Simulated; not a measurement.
# Li5NCl2: Cl on a Li site, part 2 of 2

Aim: put Cl on a Li site into a supercell of Li5NCl2, relax it, and see where its spin, its levels and any extra charge sit.

DFT PBE, scalar-relativistic, plane waves, PAW. The steps go on from the part before.

**4. The neutral defect**

The input, input.yaml:

```yaml
crystal:
  lattice:
    - [0.0, 6.261984, -1.0e-06]
    - [0.0, -2.087328, 9.484037]
    - [10.846072, 0.0, 0.0]
  atoms:
    - { symbol: Cl, position: [0.4630609959, 0.4541094946, 0.2915363135], spin: 0.2 }
    - { symbol: Li, position: [0.127034959, 0.4831247976, 0.2169062105] }
    - { symbol: Li, position: [0.4957773622, 0.4980893511, 0.6623635294] }
    - { symbol: Li, position: [0.0009072547, 0.5057912397, 0.4972419379] }
    - { symbol: Li, position: [0.5153859471, 0.492486454, 0.0791921855] }
    - { symbol: Li, position: [-0.0121274032, 0.4955339425, 0.8460129464] }
    - { symbol: Li, position: [0.9215672906, 0.8035786999, 0.3350222478] }
    - { symbol: Li, position: [0.428136293, 0.8022829953, 0.1689131583] }
    - { symbol: Li, position: [0.9282105477, 0.7910303888, 0.6649044187] }
    - { symbol: Li, position: [0.4449758177, 0.7971452651, 0.4974462188] }
    - { symbol: Li, position: [0.9372359708, 0.7876038677, -0.0098093729] }
    - { symbol: Li, position: [0.4218457069, 0.7864288237, 0.8414071724] }
    - { symbol: Li, position: [0.138730452, 0.2214247884, 0.3296470421] }
    - { symbol: Li, position: [0.5571706518, 0.2251906566, 0.1747001654] }
    - { symbol: Li, position: [0.0588727962, 0.2019997558, 0.677268283] }
    - { symbol: Li, position: [0.5821134265, 0.2173548809, 0.4963782716] }
    - { symbol: Li, position: [0.0208424722, 0.1907141439, -0.0446720622] }
    - { symbol: Li, position: [0.5319858642, 0.2064043785, 0.8327150512] }
    - { symbol: Li, position: [0.7079048719, 0.0629671643, 0.3292532354] }
    - { symbol: Li, position: [0.1752758102, 0.0469958197, 0.1665147177] }
    - { symbol: Li, position: [0.6768808326, 0.0459214027, 0.6667433006] }
    - { symbol: Li, position: [0.1861659768, 0.0562515013, 0.5029799782] }
    - { symbol: Li, position: [0.6658678843, 0.0410973079, -0.0029049006] }
    - { symbol: Li, position: [0.161050975, 0.0145491759, 0.825624001] }
    - { symbol: Li, position: [0.3300626425, 0.9635877567, 0.3360499764] }
    - { symbol: Li, position: [0.8150594324, 0.9552128553, 0.1577727608] }
    - { symbol: Li, position: [0.3208300664, 0.9538355447, 0.6616023296] }
    - { symbol: Li, position: [0.8252714805, 0.9643130586, 0.5007388222] }
    - { symbol: Li, position: [0.310355467, 0.9713573105, -0.0013580084] }
    - { symbol: Li, position: [0.7979096462, 0.9456546353, 0.8289173234] }
    - { symbol: "N", position: [0.0139730427, 0.0101718979, 0.334998457] }
    - { symbol: "N", position: [0.4995603399, 0.0113690979, 0.1665975569] }
    - { symbol: "N", position: [-0.0075904503, -0.0036449356, 0.6669899201] }
    - { symbol: "N", position: [0.5096600343, 0.0071248795, 0.5001897546] }
    - { symbol: "N", position: [-0.0171202545, -0.0100885213, -0.0166703757] }
    - { symbol: "N", position: [0.4861830437, -0.0038002443, 0.8320540204] }
    - { symbol: Cl, position: [0.2083389417, 0.695546951, 0.3413375338], spin: 0.2 }
    - { symbol: Cl, position: [0.7429146984, 0.7078708421, 0.1567796922], spin: 0.2 }
    - { symbol: Cl, position: [0.2230618735, 0.66432309, 0.6674636218] }
    - { symbol: Cl, position: [0.7274230718, 0.6701798204, 0.5078372927], spin: 0.2 }
    - { symbol: Cl, position: [0.2211988845, 0.6500950865, 0.008607965] }
    - { symbol: Cl, position: [0.7210313809, 0.6612272124, 0.8284439238] }
    - { symbol: Cl, position: [0.8542431741, 0.3293502115, 0.3442531748], spin: 0.2 }
    - { symbol: Cl, position: [0.2057480121, 0.280275529, 0.1114599893], spin: 0.2 }
    - { symbol: Cl, position: [0.7761853932, 0.3408436767, 0.6713207668] }
    - { symbol: Cl, position: [0.2751387091, 0.3172920425, 0.5303961319], spin: 0.2 }
    - { symbol: Cl, position: [0.7459257878, 0.3373016928, -0.0069815582] }
    - { symbol: Cl, position: [0.2643764155, 0.3501216495, 0.8260109276] }
magnetization:
  spin_polarized: true
basis:
  ecutwfc: 420
  fft_grid_basis: typed
kpoints:
  mp_grid: { grid: [2, 1, 1] }
hamiltonian:
  xc: pbe
scf:
  occupations: { method: gaussian, width: 0.05 }
output:
  forces: true
  stress: false
  eigenvalues: true
  bader: true
  write_density: true
  volumetric_format: npy
  populations: true
```

Started as:

```bash
> dft run input.yaml --threads 4 --pin off --max-ram 10240MiB --backend cpu --events-out ev --progress --plain --runs-dir out
```

Standard output, cut to the lines that bear on the results:

```text
Warning: RAYON_NUM_THREADS=4 ignored (pool sized by the plan → 4); use --threads N
[...]
Pseudopotentials: kind: paw
Pseudopotential: Cl, paw, valence charge 7, recommended cutoff 420 eV (normal), Cl.paw
Pseudopotential: Li, paw, valence charge 3, recommended cutoff 420 eV (normal), Li.paw
Pseudopotential: N, paw, valence charge 5, recommended cutoff 420 eV (normal), N.paw
Functional definition: PBE
[...]
Crystal: 48 atoms, lattice volume = 644.136 Å³
Basis set: ecut = 420 eV, 12569 PW (Γ), exchange–correlation on 90×144×150 points (8 copies of the dense FFT grid, shifted against one another)
Bands: 153, of which v1, the nominal top of the filled ones, is band 104 counted from 1 (103 counted from 0)
Symmetry: 1 space group operations
Space group: P1 (ITA 1), of the structure as read, at distance tolerance 8.6e-5 Å
Magnetic group: BNS 1.1 (UNI 1), of the structure as read, at distance tolerance 8.6e-5 Å
k-points: 2
[...]
Starting moments: Σ|m| = 1.4 μB on 7 of 48 sites
[...]
WARN: the starting moments were not kept: the SCF closed with an absolute magnetisation of 2.5e-4 μB, where they sum to 1.4 μB in size (7 sites). That is at most 0.1 of that sum. Measured as dr2_m measures the in/out step, that magnetisation stands 8.9e-9 eV from none, at or under the [...]
    22     Li      0.8347     0.0008     0.0000
    23     Li      0.8232     0.0009     0.0000
    24     Li      0.8391     0.0008     0.0000
    25     Li      0.8384     0.0007     0.0000
    26     Li      0.8355     0.0008     0.0000
    27     Li      0.8354     0.0008     0.0000
    28     Li      0.8317     0.0007     0.0000
    29     Li      0.8331     0.0008     0.0000
    30      N     -2.1150     0.0019     0.0001
    31      N     -2.1734     0.0019     0.0000
    32      N     -2.1949     0.0022     0.0000
    33      N     -2.1793     0.0020     0.0000
    34      N     -2.1502     0.0023    -0.0001
    35      N     -2.2340     0.0022     0.0000
    36     Cl     -0.9188     0.0008     0.0000
    37     Cl     -0.9134     0.0008     0.0000
    38     Cl     -0.9255     0.0006     0.0000
    39     Cl     -0.9103     0.0006     0.0000
    40     Cl     -0.9197     0.0005     0.0000
    41     Cl     -0.9192     0.0006     0.0000
    42     Cl     -0.9174     0.0007     0.0000
    43     Cl     -0.9242     0.0010     0.0000
    44     Cl     -0.9233     0.0006     0.0000
    45     Cl     -0.9152     0.0008     0.0000
    46     Cl     -0.9146     0.0006     0.0000
    47     Cl     -0.9069     0.0006     0.0000
  estimated error of the sums over rays = 4.5e-4 e
```

It took 70 s on 4 threads of AMD EPYC 9R45 (Zen 5), shared host; peak memory 2 GiB.

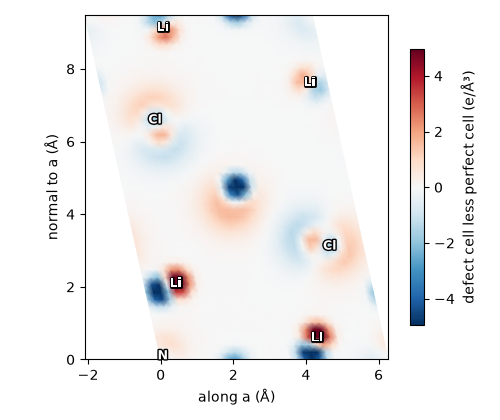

Density of the defect cell less that of the perfect one in a lattice plane of the grid's cell (edges 6.26 and 9.71 Å, at 0.335 of the third edge), which holds Li and N and Cl; moved atoms show as pairs of gain and loss.

**5. Energy-resolved densities of the defect cell**

Changes to input.yaml since step 4:

```diff
@@ -6,3 +6,3 @@
   atoms:
-    - { symbol: Cl, position: [0.4630609959, 0.4541094946, 0.2915363135], spin: 0.2 }
+    - { symbol: Cl, position: [0.4630609959, 0.4541094946, 0.2915363135] }
     - { symbol: Li, position: [0.127034959, 0.4831247976, 0.2169062105] }
@@ -42,12 +42,12 @@
     - { symbol: "N", position: [0.4861830437, -0.0038002443, 0.8320540204] }
-    - { symbol: Cl, position: [0.2083389417, 0.695546951, 0.3413375338], spin: 0.2 }
-    - { symbol: Cl, position: [0.7429146984, 0.7078708421, 0.1567796922], spin: 0.2 }
+    - { symbol: Cl, position: [0.2083389417, 0.695546951, 0.3413375338] }
+    - { symbol: Cl, position: [0.7429146984, 0.7078708421, 0.1567796922] }
     - { symbol: Cl, position: [0.2230618735, 0.66432309, 0.6674636218] }
-    - { symbol: Cl, position: [0.7274230718, 0.6701798204, 0.5078372927], spin: 0.2 }
+    - { symbol: Cl, position: [0.7274230718, 0.6701798204, 0.5078372927] }
     - { symbol: Cl, position: [0.2211988845, 0.6500950865, 0.008607965] }
     - { symbol: Cl, position: [0.7210313809, 0.6612272124, 0.8284439238] }
-    - { symbol: Cl, position: [0.8542431741, 0.3293502115, 0.3442531748], spin: 0.2 }
-    - { symbol: Cl, position: [0.2057480121, 0.280275529, 0.1114599893], spin: 0.2 }
+    - { symbol: Cl, position: [0.8542431741, 0.3293502115, 0.3442531748] }
+    - { symbol: Cl, position: [0.2057480121, 0.280275529, 0.1114599893] }
     - { symbol: Cl, position: [0.7761853932, 0.3408436767, 0.6713207668] }
-    - { symbol: Cl, position: [0.2751387091, 0.3172920425, 0.5303961319], spin: 0.2 }
+    - { symbol: Cl, position: [0.2751387091, 0.3172920425, 0.5303961319] }
     - { symbol: Cl, position: [0.7459257878, 0.3373016928, -0.0069815582] }
@@ -65,2 +65,3 @@
   occupations: { method: gaussian, width: 0.05 }
+  n_extra_bands: 18
 output:
@@ -69,5 +70,20 @@
   eigenvalues: true
-  bader: true
-  write_density: true
+  bader: false
+  write_density: false
   volumetric_format: npy
   populations: true
+  band_densities:
+    - { e_range: [-0.25, 0.25] }
+    - { e_range: [-1.2, 0.0] }
+    - { e_range: [0.0, 1.2] }
+  dos:
+    e_range: [-30, 8]
+    de: 0.02
+    method: { smearing: { sigma: 0.03, scheme: gaussian } }
+    projected: { site_lists: { Cl: [Cl], Li: [Li], "N": ["N"] } }
+checkpoint:
+  read: start.run
+  write: ck
+  compress: false
+  write_wavefunctions: false
+  write_every: 100000
```

Started as:

```bash
> dft run input.yaml --threads 4 --pin off --max-ram 10240MiB --backend cpu --events-out ev --progress --plain --runs-dir out
```

Standard output, cut to the lines that bear on the results:

```text
Warning: checkpoint.read: spin seed differs: saved 7912322242f8…, current 083a080d8c0e…; the loaded state replaces the seed-built initial guess (but the starting_ns of a DFT+U solve that opens without the state's occupation matrices), so the run may converge into the producing seed's [...]
Warning: RAYON_NUM_THREADS=4 ignored (pool sized by the plan → 4); use --threads N
scf.n_extra_bands = 18 over 104 filled bands (N_el = 208.0): the run solves 122 bands
[...]
[... 5 set-up lines as earlier in the session ...]
[...]
Crystal: 48 atoms, lattice volume = 644.136 Å³
Basis set: ecut = 420 eV, 12569 PW (Γ), exchange–correlation on 90×144×150 points (8 copies of the dense FFT grid, shifted against one another)
[...]
    26     Li      2.3548     0.0000
    27     Li      2.3591    -0.0000
    28     Li      2.3595     0.0000
    29     Li      2.3577     0.0000
    30      N      6.4965     0.0001
    31      N      6.5114     0.0000
    32      N      6.5397    -0.0000
    33      N      6.5223     0.0000
    34      N      6.5279    -0.0000
    35      N      6.5477    -0.0000
    36     Cl      7.5947     0.0000
    37     Cl      7.5996    -0.0000
    38     Cl      7.5949     0.0000
    39     Cl      7.5939    -0.0000
    40     Cl      7.5925     0.0000
    41     Cl      7.5971     0.0000
    42     Cl      7.5934     0.0000
    43     Cl      7.5989    -0.0000
    44     Cl      7.5968     0.0000
    45     Cl      7.5960    -0.0000
    46     Cl      7.5974     0.0000
    47     Cl      7.6018     0.0000
  spilling = 0.011647 (of n_electrons = 208.000000)
--- Band densities, each state counted as filled ---
  window                                       electrons  max residual (eV)  cut levels
  e_range: [-0.25, 0.25]             2.000000 + 2.000000             6.9e-5           0
  e_range: [-1.2, 0]               12.500000 + 12.500000             2.6e-6           0
  e_range: [0, 1.2]                  1.000000 + 1.000000             6.9e-5           0
```

It took 5.5 s on 4 threads of AMD EPYC 9R45 (Zen 5), shared host; peak memory 1.8 GiB.

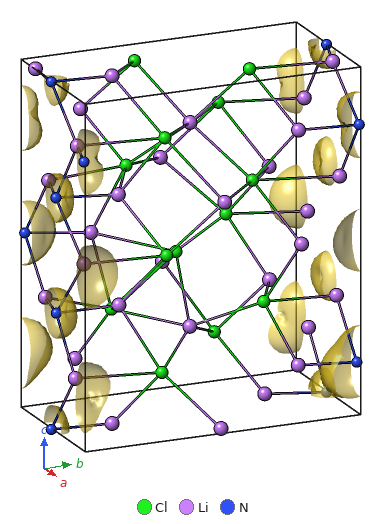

Density of the Kohn–Sham states between −0.25 and +0.25 eV from the Fermi level, scaled to one electron: yellow surface at 0.015 1/Å³, in the supercell (defect at the centre) seen slightly off an axis.

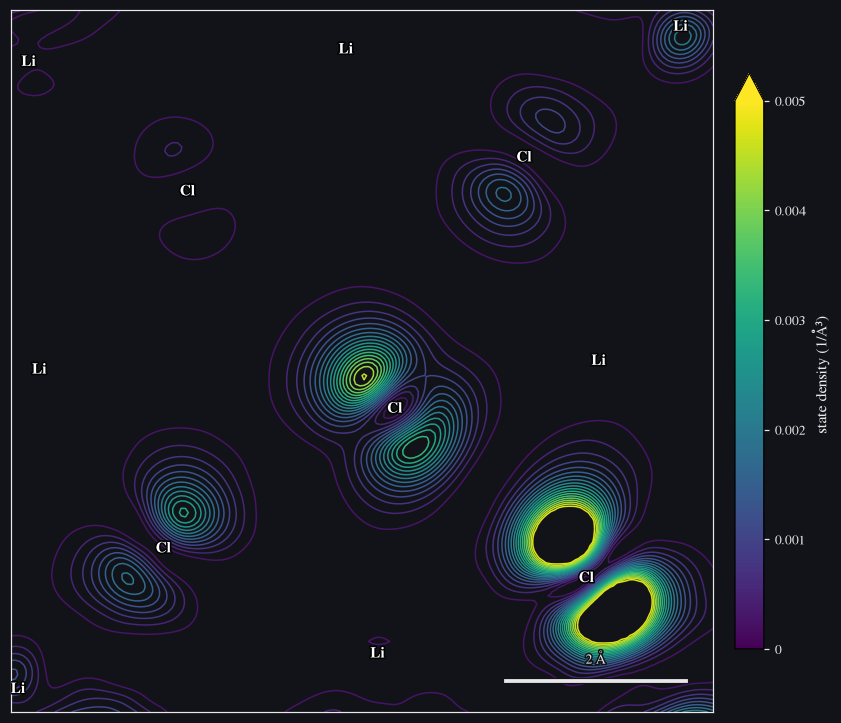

The same field as a map on a plane through the defect site (centre) and two of its neighbours.

> Describe this state.

- The state is spread through the supercell, as for a shallow or band-like state: under 10 % lies on the atoms within 3.2 Å of the site, which are 20 % of all atoms.
- Its character is N 2p (95 %).
- The perfect supercell's gap is 2.1 eV at this level.

**6. The defect with charge -1**

Changes to input.yaml since step 5:

```diff
@@ -6,3 +6,3 @@
   atoms:
-    - { symbol: Cl, position: [0.4630609959, 0.4541094946, 0.2915363135] }
+    - { symbol: Cl, position: [0.4630609959, 0.4541094946, 0.2915363135], spin: 0.2 }
     - { symbol: Li, position: [0.127034959, 0.4831247976, 0.2169062105] }
@@ -42,12 +42,12 @@
     - { symbol: "N", position: [0.4861830437, -0.0038002443, 0.8320540204] }
-    - { symbol: Cl, position: [0.2083389417, 0.695546951, 0.3413375338] }
-    - { symbol: Cl, position: [0.7429146984, 0.7078708421, 0.1567796922] }
+    - { symbol: Cl, position: [0.2083389417, 0.695546951, 0.3413375338], spin: 0.2 }
+    - { symbol: Cl, position: [0.7429146984, 0.7078708421, 0.1567796922], spin: 0.2 }
     - { symbol: Cl, position: [0.2230618735, 0.66432309, 0.6674636218] }
-    - { symbol: Cl, position: [0.7274230718, 0.6701798204, 0.5078372927] }
+    - { symbol: Cl, position: [0.7274230718, 0.6701798204, 0.5078372927], spin: 0.2 }
     - { symbol: Cl, position: [0.2211988845, 0.6500950865, 0.008607965] }
     - { symbol: Cl, position: [0.7210313809, 0.6612272124, 0.8284439238] }
-    - { symbol: Cl, position: [0.8542431741, 0.3293502115, 0.3442531748] }
-    - { symbol: Cl, position: [0.2057480121, 0.280275529, 0.1114599893] }
+    - { symbol: Cl, position: [0.8542431741, 0.3293502115, 0.3442531748], spin: 0.2 }
+    - { symbol: Cl, position: [0.2057480121, 0.280275529, 0.1114599893], spin: 0.2 }
     - { symbol: Cl, position: [0.7761853932, 0.3408436767, 0.6713207668] }
-    - { symbol: Cl, position: [0.2751387091, 0.3172920425, 0.5303961319] }
+    - { symbol: Cl, position: [0.2751387091, 0.3172920425, 0.5303961319], spin: 0.2 }
     - { symbol: Cl, position: [0.7459257878, 0.3373016928, -0.0069815582] }
@@ -56,2 +56,3 @@
   spin_polarized: true
+total_charge: -1
 basis:
@@ -65,3 +66,2 @@
   occupations: { method: gaussian, width: 0.05 }
-  n_extra_bands: 18
 output:
@@ -70,20 +70,5 @@
   eigenvalues: true
-  bader: false
-  write_density: false
+  bader: true
+  write_density: true
   volumetric_format: npy
   populations: true
-  band_densities:
-    - { e_range: [-0.25, 0.25] }
-    - { e_range: [-1.2, 0.0] }
-    - { e_range: [0.0, 1.2] }
-  dos:
-    e_range: [-30, 8]
-    de: 0.02
-    method: { smearing: { sigma: 0.03, scheme: gaussian } }
-    projected: { site_lists: { Cl: [Cl], Li: [Li], "N": ["N"] } }
-checkpoint:
-  read: start.run
-  write: ck
-  compress: false
-  write_wavefunctions: false
-  write_every: 100000
```

Started as:

```bash
> dft run input.yaml --threads 4 --pin off --max-ram 10240MiB --backend cpu --events-out ev --progress --plain --runs-dir out
```

Standard output, cut to the lines that bear on the results:

```text
Warning: RAYON_NUM_THREADS=4 ignored (pool sized by the plan → 4); use --threads N
[...]
[... 5 set-up lines as earlier in the session ...]
[...]
Crystal: 48 atoms, lattice volume = 644.136 Å³
Basis set: ecut = 420 eV, 12569 PW (Γ), exchange–correlation on 90×144×150 points (8 copies of the dense FFT grid, shifted against one another)
Bands: 154, of which v1, the nominal top of the filled ones, is band 105 counted from 1 (104 counted from 0)
[... 2 set-up lines as earlier in the session ...]
Magnetic group: BNS 1.1 (UNI 1), of the structure as read, at distance tolerance 8.6e-5 Å
[...]
    26     Li      0.8330     0.0007    -0.0007
    27     Li      0.8331     0.0007    -0.0004
    28     Li      0.8289     0.0007    -0.0009
    29     Li      0.8311     0.0008    -0.0001
    30      N     -2.2446     0.0019     0.2319
    31      N     -2.2986     0.0019     0.1743
    32      N     -2.3166     0.0022     0.1571
    33      N     -2.3030     0.0020     0.1742
    34      N     -2.2808     0.0023     0.1749
    35      N     -2.3492     0.0020     0.1232
    36     Cl     -0.9326     0.0008    -0.0021
    37     Cl     -0.9276     0.0008    -0.0023
    38     Cl     -0.9393     0.0006    -0.0021
    39     Cl     -0.9240     0.0006    -0.0023
    40     Cl     -0.9332     0.0005    -0.0022
    41     Cl     -0.9332     0.0006    -0.0019
    42     Cl     -0.9309     0.0007    -0.0018
    43     Cl     -0.9380     0.0010    -0.0014
    44     Cl     -0.9367     0.0006    -0.0020
    45     Cl     -0.9285     0.0008    -0.0022
    46     Cl     -0.9280     0.0006    -0.0018
    47     Cl     -0.9196     0.0006    -0.0018
  estimated error of the sums over rays = 4.4e-4 e
```

Run time: 88 s. Hardware: 4 threads of AMD EPYC 9R45 (Zen 5), shared host; peak memory 2 GiB.

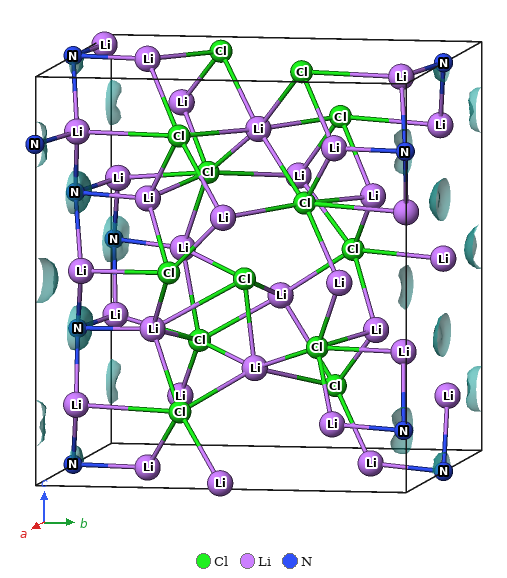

Spin density (up less down): teal surfaces at +0.08 (nothing reaches −0.08) e/Å³, in the supercell (defect at the centre) seen slightly off an axis.

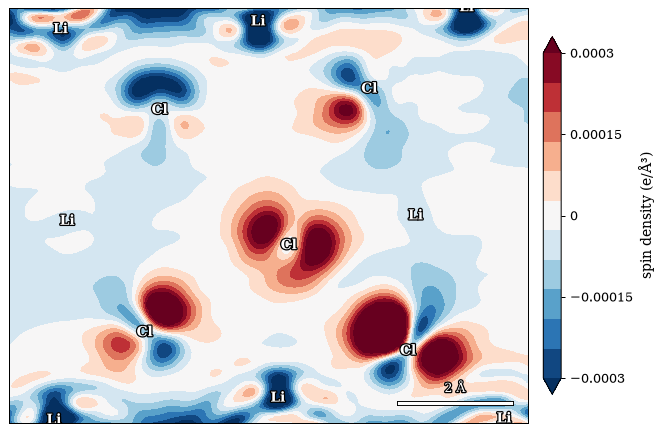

Also shown: a map on a plane through the defect site (centre) and two of its neighbours.

> How large is the moment, and where does it sit?

The supercell carries 1.0 μB. The unpaired spin is spread through the supercell, as for a shallow or band-like state: under 10 % lies on the atoms within 3.2 Å of the site, which are 20 % of all atoms.

**7. Outcome**

This closing draws on all 2 parts.

| quantity | value |
| --- | --- |
| gap of the perfect supercell on its mesh | 2.15 eV |
| neutral defect | moment 0.00 μB, largest force 0.03 eV/Å |
| charge -1 | moment 1.00 μB, largest force 0.30 eV/Å |

The state is spread through the supercell, as for a shallow or band-like state: under 10 % lies on the atoms within 3.2 Å of the site, which are 20 % of all atoms. Its character is N 2p (95 %). The supercell carries 1.0 μB. The unpaired spin is spread through the supercell, as for a shallow or band-like state: under 10 % lies on the atoms within 3.2 Å of the site, which are 20 % of all atoms. In a cell this small the defect feels its images, so levels broaden into bands. A semilocal functional narrows the host's gap and tends to spread defect states.
